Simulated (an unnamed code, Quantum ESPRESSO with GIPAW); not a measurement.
# ¹⁷O MAS NMR of SiO₂ at two fields

SiO₂, orthorhombic, space group Pnnm (No. 58). The magnetic shielding tensors come from a GIPAW calculation (PBEsol, Quantum ESPRESSO), after the atoms had been relaxed in the given cell. The field gradients at the nuclei come from a PBEsol calculation by the unnamed code on the same atoms. ¹⁷O has spin 5/2. Drawn is its central transition under fast spinning, to second order in the quadrupolar coupling, with 2.4 ppm of broadening; dotted lines mark the isotropic shifts.

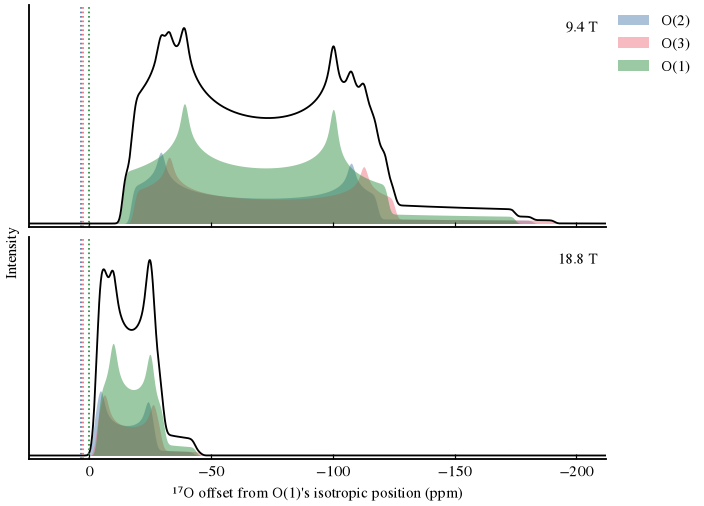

| site | neighbours | atoms in the computed cell | offset (ppm) | C_Q (MHz) | η |
| --- | --- | --- | --- | --- | --- |
| O(2) | the bridge Si–O–Si (angle 149°) | 4 | 3.6 | 6.03 | 0.12 |
| O(3) | the bridge Si–O–Si (angle 155°) | 4 | 2.6 | 6.16 | 0.13 |
| O(1) | the bridge Si–O–Si (angle 141°) | 8 | 0.0 | 5.83 | 0.26 |

The steps and horns of the line aren't separate sites; they belong to crystallites turned differently against the field. In silica, couplings of ¹⁷O computed this way come out about a tenth above measured ones. The second-order effect pulls the line to the right of its isotropic position, the centre of gravity of O(3) by 77.7 ppm at 9.4 T and by 19.4 ppm at 18.8 T. In ppm it falls with the square of the field, so the line also narrows by the same factor, 4.0. This is not the usual form of SiO₂, which has the space group P3₁21.

Measured cost of this study's runs, whether or not they are used above (PBEsol, SiO2, 24 atoms), on shared hosts:

| program | run | k-mesh | cutoff | hardware | wall time |
| --- | --- | --- | --- | --- | --- |
| unnamed code | SCF and fields at the nuclei | 4×2×2 | 420 eV | 4 threads of Arm Neoverse V1 | 9 s |

Each time is that of one step. Some steps read the files of earlier runs, which need not all be listed here.

[This study's Quantum ESPRESSO runs used a patched development version (8.0dev).]
